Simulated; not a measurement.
# GaN (Fm-3m): heat capacity C_V against temperature, fitted and tested on a withheld row

System: GaN (Fm-3m), 1 Ga and 1 N in the cell. Cell as run: a = 2.956, b = 2.956, c = 2.956 Å, angles 60.0, 60.0, 60.0°, 2 atoms. From the study “Lattice dynamics of GaN (Fm-3m)”.

Method: DFT LDA, scalar-relativistic, plane waves, PAW; PAW set soft_1. Settings shared by all rows: cutoff 420 eV, 12×12×12 k-mesh, 4×4×4 q-mesh, fixed occupations, PAW set soft 1. Without the field, the optical modes at Γ form one degenerate level at 257 cm⁻¹. With the macroscopic field of the longitudinal modes the top of the zone-centre spectrum lies at 658 cm⁻¹, against 257 cm⁻¹ without it. These are harmonic frequencies at zero temperature: anharmonic shifts, linewidths and thermal expansion are left out.

Harmonic thermodynamic functions per atom, from the density of states. Interpolated from a 4×4×4 q mesh.

Computed values, one withheld:

| temperature (K) | heat capacity C_V (J/mol-atom/K) |
| --- | --- |
| 0 | 0.00 |
| 50 | 2.07 |
| 100 | 8.13 |
| 200 | 16.12 |
| 300 | 19.93 |
| 400 | 21.82 |
| 500 | 22.83 |
| 600 | 23.43 |
| 700 | ? |
| 800 | 24.07 |
| 900 | 24.25 |
| 1000 | 24.38 |

**Question.** Fit the rows given and predict the heat capacity C_V at temperature = 700 K.

**Law.** At high temperature the harmonic heat capacity approaches 3R as C_V = 3R (1 − Θ²/20T² + b/T⁴), a parabola in 1/T², with Θ the second-moment Debye temperature. Only rows above 0.85 × 3R are used. In symbols, C_V = c0 + c1 w + c2 w², w = 10⁴/T², with heat capacity C_V in J/mol-atom/K.

**Fit.** Least squares on 6 rows gives c0 = 24.9491, c1 = -58.2826 and c2 = 131.557.

```csv
temperature (K),w,computed,fit,computed − fit
400,0.0625,21.82,21.820,0.000
500,0.04,22.83,22.828,0.002
600,0.027778,23.43,23.432,-0.002
800,0.015625,24.07,24.071,-0.001
900,0.012346,24.25,24.250,0.000
1000,0.01,24.38,24.379,0.001
```

The intercept, 24.95, stands against 3R = 24.94 J/(mol K). From the linear term, Θ = √(−20 × 10⁴ c1 / c0) = 684 K.

**Prediction.** At temperature = 700 K, w = 0.020408, so the law predicts 23.814 J/mol-atom/K. The computed value is 23.81 J/mol-atom/K, within one unit of its last digit of the prediction. The row lies between fitted rows, so this is an interpolation. The miss is of the size of the rounding of the printed values.

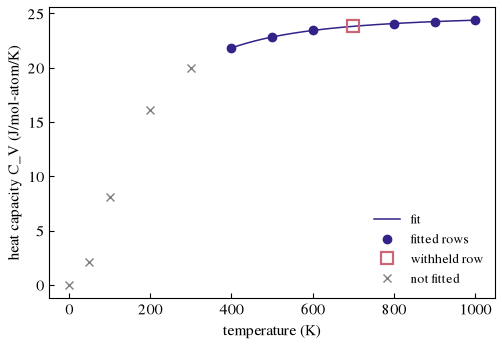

The rows, the fitted law and the withheld row.

Run time: 91 s on 4 threads of Arm Neoverse V1, shared host (DFPT phonons, LDA, GaN, 2 atoms, k-mesh 12×12×12, cutoff 420 eV, q-mesh 4×4×4).

[Logs are printed without paths, hosts, clocks, repeated set-up lines and the standing remarks that a program may print on its own settings, such as how far it seeks lower states.]

[Hosts, paths, dates, database ids (printed as entryN), source tags and the programs' standing remarks are cut or masked in the printed files.]
